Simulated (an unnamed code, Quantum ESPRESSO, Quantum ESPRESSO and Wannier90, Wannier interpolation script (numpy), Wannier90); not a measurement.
# MnPd: intrinsic Hall effects

How large a transverse current does the Berry curvature of MnPd drive, and how does it follow the filling?

Calculated with Quantum ESPRESSO and Wannier90; PBE, plane waves, spinors with spin–orbit coupling; Wannier interpolation.

In doubt: a PseudoDojo file used here is known to give poor structures and forces, which bears on pressures, cells, forces and phonons.

## (1) The starting structure

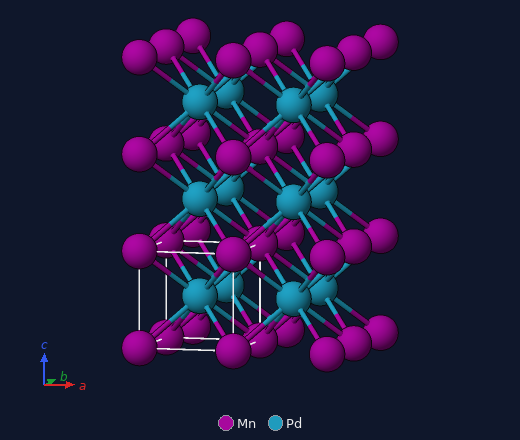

The starting structure, seen slightly off an axis (manganese purple, palladium blue). 2×2×3 cells are drawn. Some periodic images of atoms are drawn too.

As a file:

```cif
data_structure
_symmetry_space_group_name_H-M 'P 1'
_symmetry_Int_Tables_number 1
_cell_length_a 3.1101
_cell_length_b 3.1101
_cell_length_c 3.1101
_cell_angle_alpha 90.000
_cell_angle_beta 90.000
_cell_angle_gamma 90.000
_cell_volume 30.08
loop_
_atom_site_label
_atom_site_type_symbol
_atom_site_fract_x
_atom_site_fract_y
_atom_site_fract_z
_atom_site_occupancy
Mn1 Mn 0.00000 0.00000 0.00000 1
Pd2 Pd 0.50000 0.50000 0.50000 1
```

The cell is taken from the Materials Project. The cell comes from a database of computed structures and need not be a phase that has been made.

## (2) The state with spin–orbit coupling

Without spin–orbit coupling the anomalous Hall conductivity of a collinear magnet vanishes, so the run uses two-component states. It also sets the energy scale for the windows of the Wannier step. With the coupling on, the direction of the moments lowers the symmetry and decides which components may be finite.

Starting order: parallel moments, majority spin along (0.00, 0.00, 1.00).

Contents of scf.in:

```
&control
  calculation = 'scf', prefix = 'w', outdir = './tmp', pseudo_dir = './pseudo'
/
&system
  ibrav = 0, nat = 2, ntyp = 2
  ecutwfc = 66
  occupations = 'smearing', smearing = 'fd', degauss = 0.003675
  nbnd = 55
  noncolin = .true., lspinorb = .true.
  starting_magnetization(1) = 0.350, angle1(1) = 0.0000, angle2(1) = 0.0000
/
&electrons
  conv_thr = 1e-09, mixing_beta = 0.1, mixing_mode = 'plain', electron_maxstep = 100
/
CELL_PARAMETERS angstrom
 3.11012508 0.00000000 0.00000000
 0.00000000 3.11012508 0.00000000
 0.00000000 0.00000000 3.11012508
ATOMIC_SPECIES
 Mn 1.0 Mn.upf
 Pd 1.0 Pd.upf
ATOMIC_POSITIONS crystal
 Mn 0.00000000 0.00000000 0.00000000
 Pd 0.50000000 0.50000000 0.50000000
K_POINTS automatic
 7 7 7 0 0 0
```

Launch:

```
OMP_NUM_THREADS=1 mpirun -n 2 pw.x -nk 2 -in scf.in > scf.out
```

The program printed:

```text
[excerpt: banner, timings and solver notes left out]
Program PWSCF v.7.5 starts
     bravais-lattice index     =            0
     lattice parameter (alat)  =       5.8773  a.u.
     unit-cell volume          =     203.0160 (a.u.)^3
     number of atoms/cell      =            2
     number of atomic types    =            2
     number of electrons       =        33.00
     number of Kohn-Sham states=           55
     kinetic-energy cutoff     =      66.0000  Ry
     charge density cutoff     =     264.0000  Ry
     scf convergence threshold =      1.0E-09
     mixing beta               =       0.1000
     number of iterations used =            8  plain     mixing
     Exchange-correlation= PBE
                           (   1   4   3   4   0   0   0)
     Noncollinear calculation with spin-orbit
     celldm(1)=   5.877285  celldm(2)=   0.000000  celldm(3)=   0.000000
     celldm(4)=   0.000000  celldm(5)=   0.000000  celldm(6)=   0.000000
     crystal axes: (cart. coord. in units of alat)
               a(1) = (   1.000000   0.000000   0.000000 )
               a(2) = (   0.000000   1.000000   0.000000 )
               a(3) = (   0.000000   0.000000   1.000000 )
     reciprocal axes: (cart. coord. in units 2 pi/alat)
               b(1) = (  1.000000  0.000000  0.000000 )
               b(2) = (  0.000000  1.000000  0.000000 )
               b(3) = (  0.000000  0.000000  1.000000 )
     PseudoPot. # 1 for Mn read from file:
     ./pseudo/Mn.upf
     Pseudo is Norm-conserving + core correction, Zval = 15.0
     Generated using ONCVPSP code by D. R. Hamann
     PseudoPot. # 2 for Pd read from file:
     ./pseudo/Pd.upf
     Pseudo is Norm-conserving + core correction, Zval = 18.0
     Generated using ONCVPSP code by D. R. Hamann
     atomic species   valence    mass     pseudopotential
     Mn               15.00     1.00000     Mn( 1.00)
     Pd               18.00     1.00000     Pd( 1.00)
     16 Sym. Ops., with inversion, found
   Cartesian axes
     site n.     atom                  positions (alat units)
         1        Mn     tau(   1) = (   0.0000000   0.0000000   0.0000000  )
         2        Pd     tau(   2) = (   0.5000000   0.5000000   0.5000000  )
     number of k points=    40  Fermi-Dirac smearing, width (Ry)=  0.0037
                       cart. coord. in units 2pi/alat
        k(    1) = (   0.0000000   0.0000000   0.0000000), wk =   0.0029155
        k(    2) = (   0.0000000   0.0000000   0.1428571), wk =   0.0058309
[... cut ...]
    14.8354  15.1467  15.3834  15.4544  15.6129  15.6481  16.0407  16.5098
    17.7019  17.8126  18.1509  19.0988  19.1957  19.9105  20.3733  20.9951
    23.1089  24.2377  24.6083  25.5785  29.2747  30.1593  30.8258  31.3002
    31.4430  32.4119  33.2189  33.4901  38.7789  39.2582  39.5076
          k = 0.2857 0.4286 0.2857 (  1829 PWs)   bands (ev):
   -67.5295 -67.1726 -64.0335 -60.0394 -36.2687 -36.1485 -33.3911 -32.9809
   -32.4782 -31.9144 -31.7847 -31.6653 -31.5644 -28.9738 -28.5619 -28.2211
    12.3334  12.8397  12.8987  12.9744  13.3699  13.4446  13.5575  13.7522
    14.0780  14.4015  14.4408  15.4082  15.4621  15.6479  15.8085  15.9388
    17.5039  18.0696  18.4849  19.2350  19.7362  20.4534  20.7211  22.1539
    25.0641  25.2057  26.2239  26.2660  27.1567  27.3789  28.1288  28.3835
    30.9918  31.8644  33.2641  33.7849  39.3133  39.8361  40.5018
          k = 0.4286 0.4286 0.2857 (  1836 PWs)   bands (ev):
   -67.5286 -67.1717 -64.0327 -60.0385 -36.2730 -36.1520 -33.3975 -32.9776
   -32.4826 -31.9241 -31.7904 -31.6656 -31.5749 -28.9795 -28.5624 -28.2282
    12.2722  12.7522  12.8009  12.9348  13.1051  13.3899  13.5046  14.1968
    14.2586  14.3813  15.5005  15.5583  15.6116  15.6432  15.7413  16.3006
    17.3067  17.6176  19.5300  19.8760  19.9367  21.2248  21.7043  22.6825
    23.3173  24.6631  24.6846  25.8788  26.4128  27.4087  28.4308  28.5746
    29.3528  29.4103  30.7225  31.3127  41.1793  41.6350  41.8814
     the Fermi energy is    17.4734 ev
!    total energy              =    -488.74237167 Ry
     estimated scf accuracy    <          9.4E-10 Ry
     smearing contrib. (-TS)   =      -0.00103826 Ry
     internal energy E=F+TS    =    -488.74133341 Ry
     The total energy is F=E-TS. E is the sum of the following terms:
     one-electron contribution =    -179.95672672 Ry
     hartree contribution      =     108.97648515 Ry
     xc contribution           =     -79.04655432 Ry
     ewald contribution        =    -338.71453752 Ry
     total magnetization       =     0.00    -0.00     4.53 Bohr mag/cell
     absolute magnetization    =     4.60 Bohr mag/cell
     convergence has been achieved in  17 iterations
     XML data file, charge density, pseudopotentials, collected wavefunctions
     Called by init_run:
     Called by electrons:
     Called by c_bands:
     Called by *egterg:
     Called by h_psi:
                                        0.00s GPU  (    1131 calls)
     General routines
     Parallel routines
=------------------------------------------------------------------------------=
   JOB DONE.
=------------------------------------------------------------------------------=
=------------------------------------------------------------------------------=
   JOB DONE.
=------------------------------------------------------------------------------=
```

Wall time 79 s (2 MPI ranks of Arm Neoverse V1, shared host); 2.6 min of CPU time.

Read from the output:

```
Fermi energy           : 17.47 eV
magnetization          : 0, 0, 4.53 μB
absolute magnetization : 4.6 μB
```

Spin moment in the sphere by atom:

| atom | x (μB) | y (μB) | z (μB) | size |
| --- | --- | --- | --- | --- |
| Mn1 | 0.00 | 0.00 | 3.99 | 3.99 |
| Pd2 | 0.00 | 0.00 | 0.40 | 0.40 |

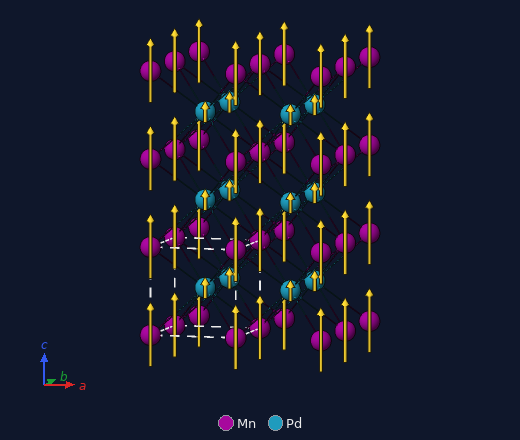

Spin moment in the sphere as arrows, the longest 3.99 μB. Each arrow also spans its atom, so small moments look longer than they are. 2×2×3 cells are drawn. Some periodic images of atoms are drawn too.

The run ends ferromagnetic, in the typed pattern.

## (3) Reference path

A path that lies mostly off the mesh serves as the test of the interpolation.

Contents of bands.in:

```
&control
  calculation = 'bands', prefix = 'w', outdir = './tmp', pseudo_dir = './pseudo', verbosity = 'low'
/
&system
  ibrav = 0, nat = 2, ntyp = 2
  ecutwfc = 66
  occupations = 'smearing', smearing = 'fd', degauss = 0.003675
  nbnd = 55
  noncolin = .true., lspinorb = .true.
  starting_magnetization(1) = 0.350, angle1(1) = 0.0000, angle2(1) = 0.0000
/
&electrons
  conv_thr = 1e-09, mixing_beta = 0.1, mixing_mode = 'plain', electron_maxstep = 100, diago_full_acc = .true.
/
CELL_PARAMETERS angstrom
 3.11012508 0.00000000 0.00000000
 0.00000000 3.11012508 0.00000000
 0.00000000 0.00000000 3.11012508
ATOMIC_SPECIES
 Mn 1.0 Mn.upf
 Pd 1.0 Pd.upf
ATOMIC_POSITIONS crystal
 Mn 0.00000000 0.00000000 0.00000000
 Pd 0.50000000 0.50000000 0.50000000
K_POINTS crystal_b
6
 0.00000000 0.00000000 0.00000000 10
 0.00000000 0.50000000 0.00000000 10
 0.50000000 0.50000000 0.00000000 10
 0.00000000 0.00000000 0.00000000 10
 0.50000000 0.50000000 0.50000000 10
 0.00000000 0.50000000 0.00000000 10
```

Launch:

```
OMP_NUM_THREADS=1 mpirun -n 2 pw.x -nk 2 -in bands.in > bands.out
```

The program printed:

```text
[excerpt: banner, timings and solver notes left out]
[banner, memory and clock lines left out]
     bravais-lattice index     =            0
     lattice parameter (alat)  =       5.8773  a.u.
     unit-cell volume          =     203.0160 (a.u.)^3
     number of atoms/cell      =            2
     number of atomic types    =            2
     number of electrons       =        33.00
     number of Kohn-Sham states=           55
     kinetic-energy cutoff     =      66.0000  Ry
     charge density cutoff     =     264.0000  Ry
     Exchange-correlation= PBE
[...]
Error in routine cdiaghg (167):
     S matrix not positive definite
 %%%%%%%%%%%%%%%%%%%%%%%%%%%%%%%%%%%%%%%%%%%%%%%%%%%%%%%%%%%%%%%%%%%%%%%%%%%%%%
     stopping ...
MPI_ABORT was invoked on rank 0 in communicator MPI_COMM_WORLD
  Errorcode: 167
NOTE: invoking MPI_ABORT causes Open MPI to kill all MPI processes.
You may or may not see output from other processes, depending on
exactly when Open MPI kills them.
"abort". This may have caused other processes in the application to be
terminated by signals sent by prterun (as reported here).
"abort". This may have caused other processes in the application to be
terminated by signals sent by prterun (as reported here).
```

Elapsed: 18 s, on 2 MPI ranks.

The run ended with an error.

## (4) Non-self-consistent run

This interface needs every point of a uniform mesh, without symmetry, and many empty states for the outer window.

Contents of nscf.in:

```
&control
  calculation = 'nscf', prefix = 'w', outdir = './tmp', pseudo_dir = './pseudo', verbosity = 'low'
/
&system
  ibrav = 0, nat = 2, ntyp = 2
  ecutwfc = 66
  occupations = 'smearing', smearing = 'fd', degauss = 0.003675
  nbnd = 90
  noncolin = .true., lspinorb = .true.
  starting_magnetization(1) = 0.350, angle1(1) = 0.0000, angle2(1) = 0.0000
  nosym = .true., noinv = .true.
/
&electrons
  conv_thr = 1e-09, mixing_beta = 0.1, mixing_mode = 'plain', electron_maxstep = 100, diago_full_acc = .true.
/
CELL_PARAMETERS angstrom
 3.11012508 0.00000000 0.00000000
 0.00000000 3.11012508 0.00000000
 0.00000000 0.00000000 3.11012508
ATOMIC_SPECIES
 Mn 1.0 Mn.upf
 Pd 1.0 Pd.upf
ATOMIC_POSITIONS crystal
 Mn 0.00000000 0.00000000 0.00000000
 Pd 0.50000000 0.50000000 0.50000000
K_POINTS crystal
125
 0.0000000000 0.0000000000 0.0000000000 0.00800000
 0.0000000000 0.0000000000 0.2000000000 0.00800000
 0.0000000000 0.0000000000 0.4000000000 0.00800000
 ... (the rest of the uniform mesh)
```

Launch:

```
OMP_NUM_THREADS=1 mpirun -n 2 pw.x -nk 2 -in nscf.in > nscf.out
```

The program printed:

```text
[excerpt: banner, timings and solver notes left out]
[banner, memory and clock lines left out]
     bravais-lattice index     =            0
     lattice parameter (alat)  =       5.8773  a.u.
     unit-cell volume          =     203.0160 (a.u.)^3
     number of atoms/cell      =            2
     number of atomic types    =            2
     number of electrons       =        33.00
     number of Kohn-Sham states=           90
     kinetic-energy cutoff     =      66.0000  Ry
     charge density cutoff     =     264.0000  Ry
[...]
new r_m :   0.3572 (alat units)  2.0996 (a.u.) for type    2
     The potential is recalculated from file :
     ./tmp/w.save/charge-density
     Starting wfcs are   38 randomized atomic wfcs +   52 random wfcs
     Band Structure Calculation
     End of band structure calculation
     Number of k-points >= 100: set verbosity='high' to print the bands.
     the Fermi energy is    17.6529 ev
     (compare with:    17.4734 eV, computed in scf)
     XML data file, pseudopotentials, collected wavefunctions
                                        0.00s GPU  (    2509 calls)
                                        0.00s GPU  (    2509 calls)
```

Wall time 3.9 min (2 MPI ranks); 7.9 min of CPU time.

## (5) The interface to Wannier90

Overlaps between neighbouring points give spreads and the position operator; the spin matrices serve the spin current.

Contents of pw2wan.in:

```
&inputpp
  outdir = './tmp', prefix = 'w', seedname = 'w'
  write_mmn = .true., write_amn = .true., write_spn = .true., spn_formatted = .true.
/
```

Launch:

```
OMP_NUM_THREADS=1 mpirun -n 2 pw2wannier90.x -in pw2wan.in > pw2wannier90.out
```

The program printed:

```text
[excerpt: banner, timings and solver notes left out]
[banner, memory and clock lines left out]
     Reading nscf_save data
     ./tmp/w.save/
     IMPORTANT: XC functional enforced from input :
     Exchange-correlation= PBE
                           (   1   4   3   4   0   0   0)
     Any further DFT definition will be discarded
     Please, verify this is what you really want
     Reading collected, re-writing distributed wavefunctions
      Spin CASE ( non-collinear )
  Wannier mode is: standalone
  -----------------
  *** Reading nnkp
  -----------------
[...]
0.000000    0.000000    0.000000  1  1  1    1.000000
[... cut ...]
  *** Compute  A projections
  Number of local k points =      125
  AMN calculated
  ---------------
  *** Compute  M
  ---------------
  Number of local k points =      125
  MMN calculated
  ------------------
  *** Compute  Spin
  ------------------
  Number of local k points =      125
  SPIN calculated
  *** Orbital terms are not computed
  *** SHC terms are not computed
  ----------------
  *** Write bands
  ----------------
  *** Plot info is not printed
  *** Parity info is not printed
  ------------
  *** Stop pp
  ------------
     Internal routines:
     Internal routines:
```

Run time: 60 s. Hardware: 2 MPI ranks; 2 min of CPU time.

[end of part 1 of 3]

[Logs and program files are shortened in this print: banners, set-up blocks, solver, clock and traceback lines can be left out without a mark of their own.]

[Logs are printed without paths, hosts, clocks, repeated set-up lines and the standing remarks that a program may print on its own settings, such as how far it seeks lower states.]

[Hosts, paths, dates, database ids (printed as entryN), source tags and the programs' standing remarks are cut or masked in the printed files.]

[Where a cell is said to come from a database of computed structures, the database is the Materials Project.]

[Lattice constants of own cells that a recipe calls measured were typed without a cited source.]
